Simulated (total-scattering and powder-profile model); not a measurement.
# Ba₂LiGe₃: how vibrations blur the distances

Ba₂LiGe₃, orthorhombic, space group Fddd (No. 70), with a = 8.895 Å, b = 15.456 Å and c = 19.690 Å (computed by DFT). G(r) was computed for X-rays from the same positions with three strengths of thermal motion, and cut at Q = 20 Å⁻¹.

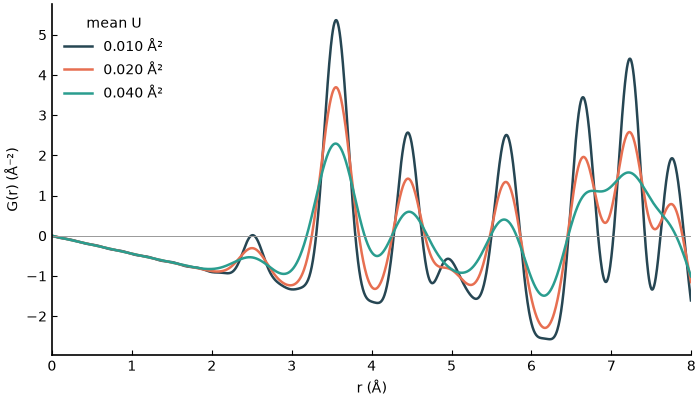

The highest peak shown, at 3.56 Å, sinks from 5.4 to 2.3 Å⁻² as the mean square displacement of the atoms (along one direction) goes from 0.010 to 0.040 Å². A pair's distance spreads by the displacements of both atoms, so its peak has the variance Uᵢ + Uⱼ; the number of pairs, and with it the area, stays. The model lets near neighbours move partly together, which keeps the first peaks sharper than the far ones. The run says nothing on whether this crystal structure is the stable one.
